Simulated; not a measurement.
**AlBH (quartet): trial inputs and their diagnosis at a displaced geometry (v1)**

1 input is run for AlBH (quartet) as typed; the log has to tell whether the result can be used and what must change.

Program: an electronic-structure code, Gaussian basis. Level of theory: the settings change from run to run. These are calculated values, not measurements.

19 further runs of the same task are left out: 5 that didn't finish, 14 set aside as unsound or not needed. Runs told in other sessions of the task aren't counted.

**1. The system**

The geometry is a PBE0/def2-TZVP stationary point (not a proven minimum) with its atoms shifted at random (size 0.040 Å).

3 atoms, charge 0, spin multiplicity 4.

Atoms are counted from 1 here; the program's logs count them from 0.

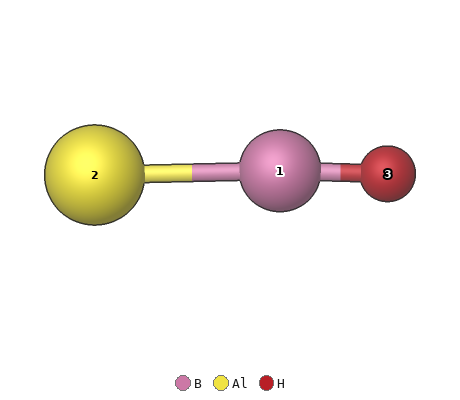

The geometry (boron pink, aluminium yellow, hydrogen red); atoms are numbered from 1 in the order of the file.

**2. Attempt 1**

Input file in.yaml:

```yaml
crystal:
  periodic: [false, false, false]
  atoms:
    - {symbol: B, position_ang: [-0.029164, -0.017022, 0.516909]}
    - {symbol: Al, position_ang: [-0.030738, -0.047528, -3.171697]}
    - {symbol: H, position_ang: [0.059900, 0.064550, 2.654789]}
basis:
  gaussian: {orbitals: 6-31G}
magnetization: {spin_polarized: false, initial_magnetization: 3}
correlation: {method: bccd, electrons: outside_noble_gas}
scf: {lower_state_search: light}
output: {forces: true}
```

On the command line:

```console
$ dft run in.yaml --threads 1 --pin off --events-out ev --progress --plain --max-ram 2393MiB
```

What it wrote, shortened:

```text
Functional definition: HF
  name "HF"
  cite "Fock, Z. Phys. 61, 126 (1930) doi:10.1007/BF01340294"
  parent pbe
[...]
296 factors; integrals over basis functions are off by at most 1.7e-4 eV
[...]
mean field -7261.91780240 eV, -266.8705569335 hartree, gradient 2.0e-6 eV, S^2 3.750000; 30 other end points of the search recorded, 0 dependent functions left out
[...]
determinant -7261.91780240 eV, -266.8705569335 hartree, with singles and doubles -7264.06119674 eV, -266.9493252225 hartree
determinant -7261.91752601 eV, -266.8705467764 hartree, with singles and doubles -7264.06084574 eV, -266.9493123237 hartree
determinant -7261.89315668 eV, -266.8696512200 hartree, with singles and doubles -7264.02199974 eV, -266.9478847594 hartree
determinant -7261.89099852 eV, -266.8695719091 hartree, with singles and doubles -7264.02036051 eV, -266.9478245189 hartree
determinant -7261.84981916 eV, -266.8680585957 hartree, with singles and doubles -7263.97391216 eV, -266.9461175737 hartree
determinant -7261.84853111 eV, -266.8680112606 hartree, with singles and doubles -7263.97293883 eV, -266.9460818043 hartree
determinant -7261.16615180 eV, -266.8429342834 hartree, with singles and doubles -7263.26627858 eV, -266.9201125192 hartree
determinant -7261.16604072 eV, -266.8429302015 hartree, with singles and doubles -7263.26605410 eV, -266.9201042695 hartree
[...]
determinant -7261.89315668 eV, -266.8696512200 hartree, with singles and doubles -7264.02167776 eV, -266.9478729271 hartree
determinant -7261.89099852 eV, -266.8695719091 hartree, with singles and doubles -7264.01978749 eV, -266.9478034608 hartree
determinant -7261.84981916 eV, -266.8680585957 hartree, with singles and doubles -7263.97769742 eV, -266.9462566793 hartree
determinant -7261.84853111 eV, -266.8680112606 hartree, with singles and doubles -7263.97592473 eV, -266.9461915340 hartree
determinant -7260.50283345 eV, -266.8185577839 hartree, with singles and doubles -7263.90067749 eV, -266.9434262492 hartree
determinant -7260.31129809 eV, -266.8115189892 hartree, with singles and doubles -7263.82273619 eV, -266.9405619590 hartree
6 core orbitals not correlated: weight in the atoms' cores, before any rotation towards them, 1.000 or more for the frozen orbitals, at most 0.000 for the correlated occupied ones
reference -7261.91780240 eV, -266.8705569335 hartree; 5, 2 occupied and 13, 16 virtual orbitals, 296 factors
second order -1.15490283 eV of doubles, -0.02689700 eV of singles
cycle   1  -2.16932486 eV  change   -2.2e-2 eV  update   1.6e-2
[...]
cycle  12  -2.14289685 eV  change  -2.4e-10 eV  update  7.9e-10
[...]
Total energy: -7264.06069925 eV, -266.9493069403 hartree
Atom 0 at    -0.029164    -0.017022     0.516909 Å, force     0.018287     0.017873     0.580204 eV/Å
Atom 1 at    -0.030738    -0.047528    -3.171697 Å, force     0.004024     0.003871     0.119892 eV/Å
Atom 2 at     0.059900     0.064550     2.654789 Å, force    -0.022311    -0.021744    -0.700096 eV/Å
Dipole moment:     0.001192     0.000795    -0.008648 e Å
```

Wall time 5.5 s (1 thread of Arm Neoverse V2, shared host).

What is wrong: The run converged, which proves nothing about the input. The coordinates are scaled by the bohr-ångström factor. The shortest distance is 2.14 Å, against 1.13 Å in the geometry of step 1. Its energy belongs to another geometry. Fix: restore the coordinates in ångström.

**3. Summary**

| attempt | level | ended | cause | time |
| --- | --- | --- | --- | --- |
| 1 | BCCD on ROHF/6-31G | converged | the coordinates are scaled by the bohr-ångström factor | 5.5 s |

1 converged. The input that converges on a wrong geometry or spin is the dangerous one: no error points at it, so geometry and ⟨S²⟩ have to be checked.
